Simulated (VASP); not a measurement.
# Which native defect does SiNi3 form most easily?, part 5 of 6

Aim: formation energies of the vacancies and antisites of SiNi3, in the two limits of its composition. The start is a cell from a database of measured crystal structures.

VASP 6.6.1, plane waves and PAW; the level of theory is named at each step.

So far, formation energy of the neutral defect (eV): step 7 (energies of this defect, 31 atoms, defect vacancy, element …) 1.51.

The database entry behind the starting cell differs from later determinations by our own check (an axis about 0.9 % long against later determinations), so it need not match the best structure at ambient conditions.

**8. The defect cell, 31 atoms, defect Si vacancy**

This step: PBE, spin-polarised from a ferromagnetic start; plane waves and PAW (Ni, Si) (VASP 6.6.1).

System of this step: Si7Ni24. The cell holds 31 atoms: 24 Ni and 7 Si. Cell: a = 7.006 Å, b = 7.006 Å, c = 7.006 Å, α = 90.0°, β = 90.0°, γ = 90.0°. It derives from SiNi3. Nearest the centre at fractional (0.000, 0.000, 0.000): Ni7 at 2.48 Å, Ni14 at 2.48 Å, Ni20 at 2.48 Å, Ni5 at 2.48 Å, Ni10 at 2.48 Å, Ni13 at 2.48 Å, Ni18 at 2.48 Å, Ni3 at 2.48 Å.

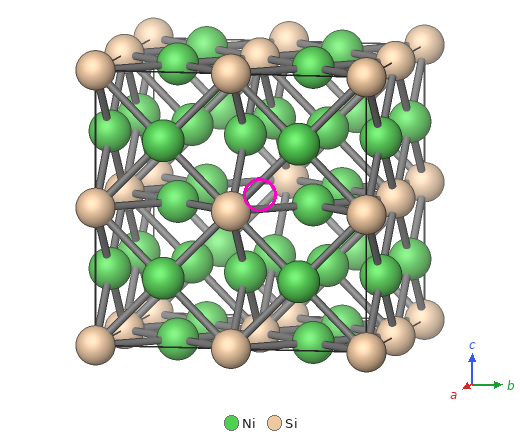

The cell of this step (nickel green, silicon light orange). A ring marks the centre wherever it is empty. Some periodic images of atoms are drawn too.

INCAR reads:

```
SYSTEM = Si7Ni24
PREC = Normal
ENCUT = 300
EDIFF = 1E-05
NELM = 120
ISMEAR = 1
SIGMA = 0.2
LREAL = Auto
ALGO = Fast
GGA = PE
NBANDS = 160
ISPIN = 2
MAGMOM = 1 1 1 1 1 1 1 1 1 1 1 1 1 1 1 1 1 1 1 1 1 1 1 1 0 0 0 0 0 0 0
LASPH = .TRUE.
LMAXMIX = 4
LORBIT = 11
LWAVE = .FALSE.
LCHARG = .TRUE.
KPAR = 4
NCORE = 2
IBRION = 2
NSW = 50
ISIF = 2
EDIFFG = -0.03
POTIM = 0.4
MAXMIX = 40
ISYM = 2
```

POSCAR reads:

```
Si7Ni24
1.0
    7.0061870298      0.0000000000      0.0000000000
    0.0000000000      7.0061870298      0.0000000000
    0.0000000000      0.0000000000      7.0061870298
Ni Si
24 7
Direct
    0.2500000000      0.2500000000      0.0000000000
    0.2500000000      0.2500000000      0.5000000000
    0.2500000000      0.7500000000      0.0000000000
    0.2500000000      0.7500000000      0.5000000000
    0.7500000000      0.2500000000      0.0000000000
    0.7500000000      0.2500000000      0.5000000000
    0.7500000000      0.7500000000      0.0000000000
    0.7500000000      0.7500000000      0.5000000000
    0.2500000000      0.0000000000      0.2500000000
    0.2500000000      0.0000000000      0.7500000000
    0.2500000000      0.5000000000      0.2500000000
    0.2500000000      0.5000000000      0.7500000000
    0.7500000000      0.0000000000      0.2500000000
    0.7500000000      0.0000000000      0.7500000000
    0.7500000000      0.5000000000      0.2500000000
    0.7500000000      0.5000000000      0.7500000000
    0.0000000000      0.2500000000      0.2500000000
    0.0000000000      0.2500000000      0.7500000000
    0.0000000000      0.7500000000      0.2500000000
    0.0000000000      0.7500000000      0.7500000000
    0.5000000000      0.2500000000      0.2500000000
    0.5000000000      0.2500000000      0.7500000000
    0.5000000000      0.7500000000      0.2500000000
    0.5000000000      0.7500000000      0.7500000000
    0.0000000000      0.0000000000      0.5000000000
    0.0000000000      0.5000000000      0.0000000000
    0.0000000000      0.5000000000      0.5000000000
    0.5000000000      0.0000000000      0.0000000000
    0.5000000000      0.0000000000      0.5000000000
    0.5000000000      0.5000000000      0.0000000000
    0.5000000000      0.5000000000      0.5000000000
```

KPOINTS reads:

```
Automatic mesh
0
Monkhorst-Pack
3 3 3
0 0 0
```

PAW data sets: Ni and Si (PBE family, release 64).

Launch:

```
$ mpirun -np 8 vasp_std
```

What it wrote:

```text
[... set-up lines as in an earlier step ...]
 entering main loop
       N       E                     dE             d eps       ncg     rms          rms(c)
DAV:   1     0.174457565377E+04    0.17446E+04   -0.78227E+04  2576   0.148E+03
DAV:   2    -0.523641074570E+01   -0.17498E+04   -0.16852E+04  2560   0.379E+02
DAV:   3    -0.198872306927E+03   -0.19364E+03   -0.17231E+03  2584   0.149E+02
DAV:   4    -0.208325735262E+03   -0.94534E+01   -0.92204E+01  2992   0.332E+01
DAV:   5    -0.208642694244E+03   -0.31696E+00   -0.31630E+00  3040   0.551E+00    0.561E+01
RMM:   6    -0.205410033749E+03    0.32327E+01   -0.45735E+02  2560   0.972E+01    0.528E+01
RMM:   7    -0.181480375991E+03    0.23930E+02   -0.12724E+02  2560   0.573E+01    0.164E+01
RMM:   8    -0.192342118163E+03   -0.10862E+02   -0.24105E+01  2560   0.202E+01    0.391E+01
RMM:   9    -0.180551166205E+03    0.11791E+02   -0.13066E+01  2560   0.178E+01    0.282E+00
RMM:  10    -0.180636802441E+03   -0.85636E-01   -0.98312E-01  2564   0.240E+00    0.172E+00
RMM:  11    -0.180650276421E+03   -0.13474E-01   -0.18868E-01  2848   0.120E+00    0.846E-01
RMM:  12    -0.180656857506E+03   -0.65811E-02   -0.46403E-02  2999   0.536E-01    0.762E-01
RMM:  13    -0.180659496346E+03   -0.26388E-02   -0.75487E-03  2688   0.242E-01    0.457E-01
RMM:  14    -0.180661058867E+03   -0.15625E-02   -0.55001E-03  2665   0.211E-01    0.208E-01
RMM:  15    -0.180661694843E+03   -0.63598E-03   -0.14295E-03  2619   0.119E-01    0.132E-01
RMM:  16    -0.180661883904E+03   -0.18906E-03   -0.63913E-04  2623   0.724E-02    0.615E-02
RMM:  17    -0.180661945181E+03   -0.61277E-04   -0.29852E-04  2615   0.406E-02    0.207E-02
RMM:  18    -0.180661970457E+03   -0.25276E-04   -0.63929E-05  1982   0.275E-02    0.107E-02
RMM:  19    -0.180661973236E+03   -0.27785E-05   -0.23366E-05  1617   0.127E-02
   1 F= -.18066197E+03 E0= -.18065152E+03  d E =-.180662E+03  mag=     3.5018
 curvature:   0.00 expect dE= 0.000E+00 dE for cont linesearch  0.000E+00
 trial: gam= 0.00000 g(F)=  0.197E-03 g(S)=  0.000E+00 ort = 0.000E+00 (trialstep = 0.100E+01)
 search vector abs. value=  0.197E-03
 reached required accuracy - stopping structural energy minimisation
```

The job ended after 40 s (8 MPI ranks of Intel Xeon Platinum 8375C at 2.90GHz (Ice Lake), shared host; peak memory 1.8 GiB; 5.2 min of CPU time).

From OUTCAR (step 8):

```text
   NELECT =     268.0000    total number of electrons

 E-fermi :  10.0120

 spin component 1
 k-point     1 :       0.0000    0.0000    0.0000
  band No.  band energies     occupation
    ...
    136       9.9885      0.59844
    137       9.9885      0.59844
    138       9.9885      0.59843
    139       9.9970      0.56329
    140       9.9970      0.56328
    141      10.6659     -0.00002
    142      10.6659     -0.00002
    143      10.6659     -0.00002
    144      10.9831     -0.00000
    145      10.9831     -0.00000
    ...

 k-point     2 :       0.3333    0.0000    0.0000
  band No.  band energies     occupation
    ...
    132       9.6627      1.01658
    133       9.7314      1.03167
    134       9.7538      1.03485
    135       9.9888      0.59728
    136       9.9899      0.59285
    137      10.0343      0.40603
    138      10.0343      0.40602
    139      10.5213     -0.00094
    140      10.5213     -0.00094
    141      10.9763     -0.00000
    ...

  Total       -3.0603301     -3.0603301     -3.0603301      0.0000000      0.0000000     -0.0000000
  in kB      -14.2571815    -14.2571815    -14.2571815      0.0000000      0.0000000     -0.0000000
  external PRESSURE =     -14.2571815 kB  Pullay stress =       0.0000000 kB

 POSITION                                       TOTAL-FORCE (eV/Angst)
 -----------------------------------------------------------------------------------
      1.75155      1.75155      0.00000        -0.003545     -0.003545      0.000000
      1.75155      1.75155      3.50309         0.014131      0.014131      0.000000
      1.75155      5.25464      0.00000        -0.003545      0.003545     -0.000000
      1.75155      5.25464      3.50309         0.014131     -0.014131      0.000000
      5.25464      1.75155      0.00000         0.003545     -0.003545      0.000000
      5.25464      1.75155      3.50309        -0.014131      0.014131     -0.000000
      5.25464      5.25464      0.00000         0.003545      0.003545     -0.000000
      5.25464      5.25464      3.50309        -0.014131     -0.014131     -0.000000
      1.75155      0.00000      1.75155        -0.003545     -0.000000     -0.003545
      1.75155      0.00000      5.25464        -0.003545     -0.000000      0.003545
      1.75155      3.50309      1.75155         0.014131     -0.000000      0.014131
      1.75155      3.50309      5.25464         0.014131     -0.000000     -0.014131
      5.25464      0.00000      1.75155         0.003545     -0.000000     -0.003545
      5.25464      0.00000      5.25464         0.003545     -0.000000      0.003545
      5.25464      3.50309      1.75155        -0.014131     -0.000000      0.014131
      5.25464      3.50309      5.25464        -0.014131     -0.000000     -0.014131
      0.00000      1.75155      1.75155        -0.000000     -0.003545     -0.003545
      0.00000      1.75155      5.25464        -0.000000     -0.003545      0.003545
      0.00000      5.25464      1.75155        -0.000000      0.003545     -0.003545
      0.00000      5.25464      5.25464        -0.000000      0.003545      0.003545
      3.50309      1.75155      1.75155        -0.000000      0.014131      0.014131
      3.50309      1.75155      5.25464        -0.000000      0.014131     -0.014131
      3.50309      5.25464      1.75155        -0.000000     -0.014131      0.014131
      3.50309      5.25464      5.25464        -0.000000     -0.014131     -0.014131
[...]
-----------------------------------------------------------------------------------
    total drift:                                0.000000      0.000000      0.000000

  FREE ENERGIE OF THE ION-ELECTRON SYSTEM (eV)
  ---------------------------------------------------
  free  energy   TOTEN  =      -180.6619732355 eV

  energy  without entropy=     -180.6306016731  energy(sigma->0) =     -180.65151605

 magnetization (x)
# of ion       s       p       d       tot
------------------------------------------
    1       -0.002  -0.006   0.192   0.184
    2       -0.002  -0.007   0.138   0.129
    3       -0.002  -0.006   0.192   0.184
    4       -0.002  -0.007   0.138   0.129
    5       -0.002  -0.006   0.192   0.184
    6       -0.002  -0.007   0.138   0.129
    7       -0.002  -0.006   0.192   0.184
    8       -0.002  -0.007   0.138   0.129
    9       -0.002  -0.006   0.192   0.184
   10       -0.002  -0.006   0.192   0.184
   11       -0.002  -0.007   0.138   0.129
   12       -0.002  -0.007   0.138   0.129
   13       -0.002  -0.006   0.192   0.184
   14       -0.002  -0.006   0.192   0.184
   15       -0.002  -0.007   0.138   0.129
   16       -0.002  -0.007   0.138   0.129
   17       -0.002  -0.006   0.192   0.184
   18       -0.002  -0.006   0.192   0.184
   19       -0.002  -0.006   0.192   0.184
   20       -0.002  -0.006   0.192   0.184
   21       -0.002  -0.007   0.138   0.129
   22       -0.002  -0.007   0.138   0.129
   23       -0.002  -0.007   0.138   0.129
[...]
--------------------------------------------------
tot         -0.060  -0.211   3.962   3.691

[... 8 parts as in an earlier step ...]

[... 11 further parts left out ...]
```

The magnetic state follows from one typed start and may not be the lowest.

No atom moved by 0.005 Å in the relaxation.

Numbers from this step:

- electronic cycles: 19
- electrons: 268
- free energy (TOTEN): -180.6620 eV
- energy at zero smearing: -180.6515 eV
- Fermi energy: 10.01 eV
- moment of the cell, from the last line of the log: 3.5 μB

Spin moment in the PAW sphere by element, in μB:

```tsv
element	atoms	mean	spread (r.m.s.)	least	largest
Ni	24	0.157	0.027	0.129	0.184
Si	7	-0.008	0.001	-0.009	-0.007
```

The atoms nearest the centre:

```tsv
atom	distance (Å)	spin moment in the PAW sphere (μB)
Ni1	2.48	0.184
Ni3	2.48	0.184
Ni7	2.48	0.184
Ni5	2.48	0.184
Ni13	2.48	0.184
Ni14	2.48	0.184
Ni10	2.48	0.184
Ni9	2.48	0.184
Ni20	2.48	0.184
Ni19	2.48	0.184
Ni18	2.48	0.184
Ni17	2.48	0.184
Si28	3.50	-0.009
Si25	3.50	-0.009
```

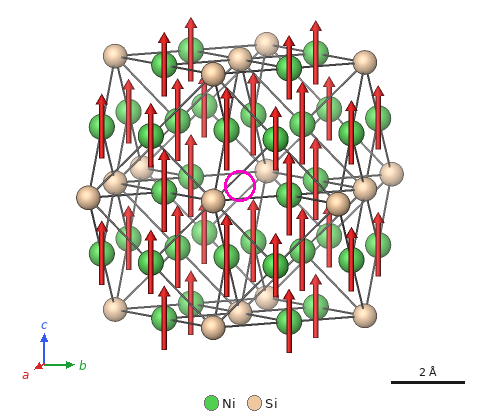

Spin moment in the PAW sphere as arrows, the longest 0.184 μB. Up and down stand for the sign. Atoms within 5 Å of the centre. A ring marks the centre wherever it is empty. Arrows give size and sign along the axis of quantisation, drawn up and down the page.

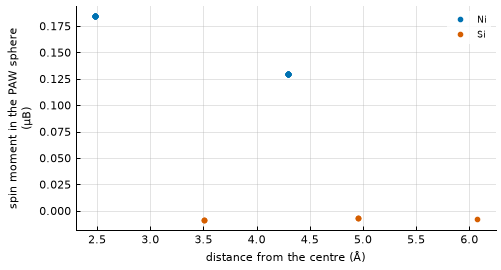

Spin moment in the PAW sphere against distance from the centre.

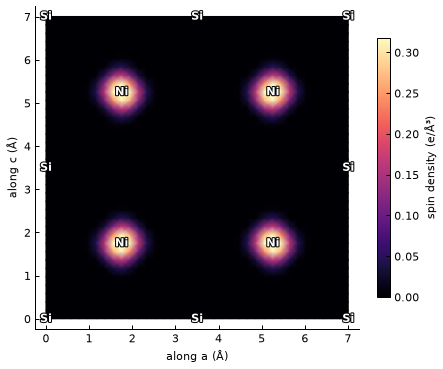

Spin density in the ac plane at fractional y = 0.000, through the centre, with atoms of Ni and Si within 0.45 Å of it.

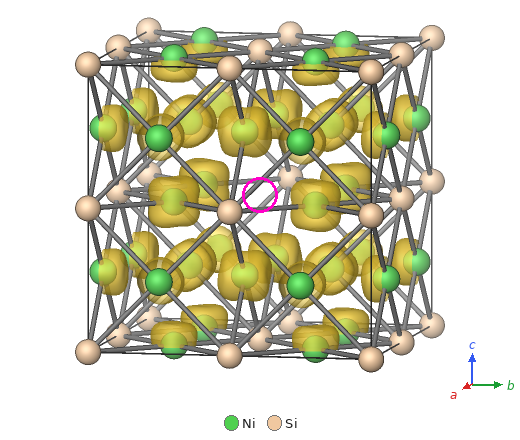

Surface of spin density = 0.047 e/Å³, which holds about 70 % of the integral of its size. A ring marks the centre wherever it is empty.

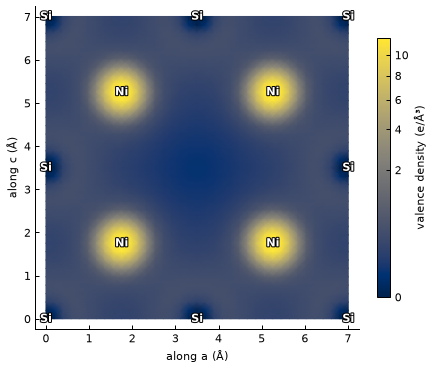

Valence density in the ac plane at fractional y = 0.000, through the centre, with atoms of Ni and Si within 0.45 Å of it. It is the smooth field of the valence electrons, not physical close to the nuclei. The colour scale is stretched toward low values.

The start already met the threshold, so nothing moved, which says little where the restoring forces are soft.

The 12 first neighbours (Ni) lie 2.48 Å from the site in the perfect crystal and 2.48 Å on average after the relaxation (+0.0 %).

**9. Energies of this defect, 31 atoms, defect vacancy, element Si**

This step: point defect, PBE; plane waves and PAW (VASP 6.6.1).

This step runs nothing: it gathers the runs above.

Numbers from this step:

```
formation energy of the neutral defect : 3.546 eV
```

Formation energy:

```tsv
formation energy (eV)	largest move (Å)
3.546	0
```

E_f is E(defect cell) less E(perfect cell), corrected for the atoms exchanged with their references.

References, in eV an atom: Ni -5.483 (crystal Fm-3m) and Si -5.422 (crystal Fd-3m). They were run at the supercell's cutoff and functional, without U, and count each element from its own phase.

**10. The defect cell, 32 atoms, defect Ni on the Si site**

This step: PBE, spin-polarised from a ferromagnetic start; plane waves and PAW (Ni, Si) (VASP 6.6.1).

System of this step: Si7Ni25. The cell holds 32 atoms: 25 Ni and 7 Si. Cell: a = 7.006 Å, b = 7.006 Å, c = 7.006 Å, α = 90.0°, β = 90.0°, γ = 90.0°. It derives from SiNi3. Nearest the centre at fractional (0.000, 0.000, 0.000): Ni25 at 0.00 Å, Ni7 at 2.48 Å, Ni20 at 2.48 Å, Ni14 at 2.48 Å, Ni10 at 2.48 Å, Ni13 at 2.48 Å, Ni5 at 2.48 Å, Ni3 at 2.48 Å.

Changes to INCAR since step 8:

```diff
@@ -1,2 +1,2 @@
-SYSTEM = Si7Ni24
+SYSTEM = Si7Ni25
 PREC = Normal
@@ -10,5 +10,5 @@
 GGA = PE
-NBANDS = 160
+NBANDS = 168
 ISPIN = 2
-MAGMOM = 1 1 1 1 1 1 1 1 1 1 1 1 1 1 1 1 1 1 1 1 1 1 1 1 0 0 0 0 0 0 0
+MAGMOM = 1 1 1 1 1 1 1 1 1 1 1 1 1 1 1 1 1 1 1 1 1 1 1 1 1 0 0 0 0 0 0 0
 LASPH = .TRUE.
```

Changes to POSCAR since step 8:

```diff
@@ -1,2 +1,2 @@
-Si7Ni24
+Si7Ni25
 1.0
@@ -6,3 +6,3 @@
 Ni Si
-24 7
+25 7
 Direct
@@ -32,2 +32,3 @@
     0.5000000000      0.7500000000      0.7500000000
+    0.0000000000      0.0000000000      0.0000000000
     0.0000000000      0.0000000000      0.5000000000
```

KPOINTS is that of step 8.

Launch:

```
$ mpirun -np 8 vasp_std
```

What it wrote:

```text
[... set-up lines as in an earlier step ...]
 entering main loop
       N       E                     dE             d eps       ncg     rms          rms(c)
DAV:   1     0.182320439617E+04    0.18232E+04   -0.79846E+04  2688   0.147E+03
DAV:   2    -0.230434138372E+01   -0.18255E+04   -0.17553E+04  2688   0.377E+02
DAV:   3    -0.205560096971E+03   -0.20326E+03   -0.17808E+03  2704   0.148E+02
DAV:   4    -0.215631185301E+03   -0.10071E+02   -0.97924E+01  3128   0.336E+01
[...]
RMM:  28    -0.187253098373E+03   -0.69455E-04   -0.62910E-04  3044   0.989E-02    0.386E-02
RMM:  29    -0.187253142084E+03   -0.43711E-04   -0.37274E-05  1955   0.252E-02    0.144E-02
RMM:  30    -0.187253140720E+03    0.13637E-05   -0.20134E-05  1650   0.158E-02
   1 F= -.18725314E+03 E0= -.18726028E+03  d E =-.187253E+03  mag=     0.0051
[...]
2 F= -.18726672E+03 E0= -.18727357E+03  d E =-.135791E-01  mag=     0.0616
[...]
3 F= -.18727165E+03 E0= -.18727816E+03  d E =-.185094E-01  mag=     0.0289
[...]
4 F= -.18727185E+03 E0= -.18727844E+03  d E =-.187133E-01  mag=     0.0003
[...]
5 F= -.18727292E+03 E0= -.18727946E+03  d E =-.106514E-02  mag=    -0.0014
 trial-energy change:   -0.001065  1 .order   -0.001045   -0.001534   -0.000557
 step:   1.9045(harm=  1.9045)  dis= 0.00280  next Energy=  -187.273058 (dE=-0.120E-02)
 reached required accuracy - stopping structural energy minimisation
```

Elapsed: 2.6 min, on 8 MPI ranks; peak memory 2 GiB; 21 min of CPU time.

From OUTCAR (step 10):

```text
  Total        1.1160026      1.1160026      1.1160026     -0.0000000      0.0000000     -0.0000000
  in kB        5.1991291      5.1991291      5.1991291     -0.0000000      0.0000000     -0.0000000
  external PRESSURE =       5.1991291 kB  Pullay stress =       0.0000000 kB

 POSITION                                       TOTAL-FORCE (eV/Angst)
 -----------------------------------------------------------------------------------
      1.76265      1.76265      0.00000        -0.000693     -0.000693      0.000000
      1.75485      1.75485      3.50309         0.013084      0.013084      0.000000
      1.76265      5.24353      0.00000        -0.000693      0.000693      0.000000
      1.75485      5.25134      3.50309         0.013084     -0.013084     -0.000000
      5.24353      1.76265      0.00000         0.000693     -0.000693     -0.000000
      5.25134      1.75485      3.50309        -0.013084      0.013084      0.000000
      5.24353      5.24353      0.00000         0.000693      0.000693     -0.000000
      5.25134      5.25134      3.50309        -0.013084     -0.013084     -0.000000
      1.76265      0.00000      1.76265        -0.000693      0.000000     -0.000693
      1.76265      0.00000      5.24353        -0.000693      0.000000      0.000693
      1.75485      3.50309      1.75485         0.013084      0.000000      0.013084
      1.75485      3.50309      5.25134         0.013084      0.000000     -0.013084
      5.24353      0.00000      1.76265         0.000693      0.000000     -0.000693
      5.24353      0.00000      5.24353         0.000693      0.000000      0.000693
[...]
-----------------------------------------------------------------------------------
    total drift:                                0.000000      0.000000      0.000000

  FREE ENERGIE OF THE ION-ELECTRON SYSTEM (eV)
  ---------------------------------------------------
  free  energy   TOTEN  =      -187.2729191937 eV

  energy  without entropy=     -187.2925395231  energy(sigma->0) =     -187.27945930

 magnetization (x)
# of ion       s       p       d       tot
------------------------------------------
    1        0.000   0.000  -0.000  -0.000
    2        0.000   0.000  -0.000  -0.000
    3        0.000   0.000  -0.000  -0.000
    4        0.000   0.000  -0.000  -0.000
    5        0.000   0.000  -0.000  -0.000
    6        0.000   0.000  -0.000  -0.000
    7        0.000   0.000  -0.000  -0.000
    8        0.000   0.000  -0.000  -0.000
    9        0.000   0.000  -0.000  -0.000
   10        0.000   0.000  -0.000  -0.000
   11        0.000   0.000  -0.000  -0.000
   12        0.000   0.000  -0.000  -0.000
   13        0.000   0.000  -0.000  -0.000
[...]
--------------------------------------------------
tot          0.000   0.000  -0.008  -0.007

[... 2 parts as in an earlier step ...]

[... 2 further parts left out ...]
[key lines of the parts left out:]
E-fermi :  10.4828
```

Relaxation path:

```tsv
step	energy less that of the first step (eV)	largest force (eV/Å)
1	0.0000	0.1929
2	-0.0136	0.0978
3	-0.0185	0.0499
4	-0.0187	0.0517
5	-0.0198	0.0185
```

The atoms that moved most (Å):

```tsv
atom	dx	dy	dz	length
Ni7	-0.011	-0.011	0.000	0.016
Ni14	-0.011	0.000	-0.011	0.016
Ni20	0.000	-0.011	-0.011	0.016
Ni5	-0.011	0.011	0.000	0.016
Ni10	0.011	0.000	-0.011	0.016
Ni13	-0.011	0.000	0.011	0.016
Ni18	0.000	0.011	-0.011	0.016
Ni3	0.011	-0.011	0.000	0.016
```

The relaxed structure:

```xyz
32
Lattice="7.0062 0.0000 0.0000 0.0000 7.0062 0.0000 0.0000 0.0000 7.0062" Properties=species:S:1:pos:R:3 pbc="T T T"
Ni    1.7627    1.7627    0.0000
Ni    1.7549    1.7549    3.5031
Ni    1.7627    5.2435    0.0000
Ni    1.7549    5.2513    3.5031
Ni    5.2435    1.7627    0.0000
Ni    5.2513    1.7549    3.5031
Ni    5.2435    5.2435    0.0000
Ni    5.2513    5.2513    3.5031
Ni    1.7627    0.0000    1.7627
Ni    1.7627    0.0000    5.2435
Ni    1.7549    3.5031    1.7549
Ni    1.7549    3.5031    5.2513
Ni    5.2435    0.0000    1.7627
Ni    5.2435    0.0000    5.2435
Ni    5.2513    3.5031    1.7549
Ni    5.2513    3.5031    5.2513
Ni    0.0000    1.7627    1.7627
Ni    0.0000    1.7627    5.2435
Ni    0.0000    5.2435    1.7627
Ni    0.0000    5.2435    5.2435
Ni    3.5031    1.7549    1.7549
Ni    3.5031    1.7549    5.2513
Ni    3.5031    5.2513    1.7549
Ni    3.5031    5.2513    5.2513
Ni    0.0000    0.0000    0.0000
Si    0.0000    0.0000    3.5031
Si    0.0000    3.5031    0.0000
Si    0.0000    3.5031    3.5031
Si    3.5031    0.0000    0.0000
Si    3.5031    0.0000    3.5031
Si    3.5031    3.5031    0.0000
Si    3.5031    3.5031    3.5031
```

Spin moment in the PAW sphere by element, in μB:

```tsv
element	atoms	mean	spread (r.m.s.)	least	largest
Ni	25	0.0000	0.0002	-0.0010	0.0000
Si	7	0.0000	0.0000	0.0000	0.0000
```

The atoms nearest the centre:

```tsv
atom	distance (Å)	spin moment in the PAW sphere (μB)
Ni25	0.00	-0.0010
Ni1	2.49	0.0000
Ni17	2.49	0.0000
Ni9	2.49	0.0000
Ni10	2.49	0.0000
Ni13	2.49	0.0000
Ni5	2.49	0.0000
Ni3	2.49	0.0000
Ni18	2.49	0.0000
Ni19	2.49	0.0000
Ni14	2.49	0.0000
Ni20	2.49	0.0000
Ni7	2.49	0.0000
Si27	3.50	0.0000
```

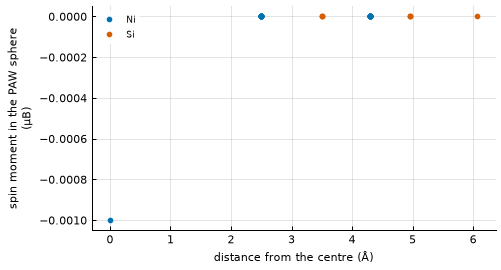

Spin moment in the PAW sphere against distance from the centre.

The run ended after 5 ionic steps, 0.020 eV below its first step, once the forces on the free atoms met EDIFFG = -0.03.

The 12 first neighbours (Ni) lie 2.48 Å from the site in the perfect crystal and 2.49 Å on average after the relaxation (+0.6 %).

(Part 5 of 6 ends here.)

[Lines on the potential files, build, host, timing and source positions are cut from VASP's logs without a mark.]

[Logs are printed without paths, hosts, clocks, repeated set-up lines and the standing remarks that a program may print on its own settings, such as how far it seeks lower states.]

[Hosts, paths, dates, database ids (printed as entryN), source tags and the programs' standing remarks are cut or masked in the printed files.]

[Runs that stopped without an error message from VASP are left out.]

[In band tables of VASP the shares of atoms and orbitals are scaled to a sum of 1 inside the atoms' spheres.]
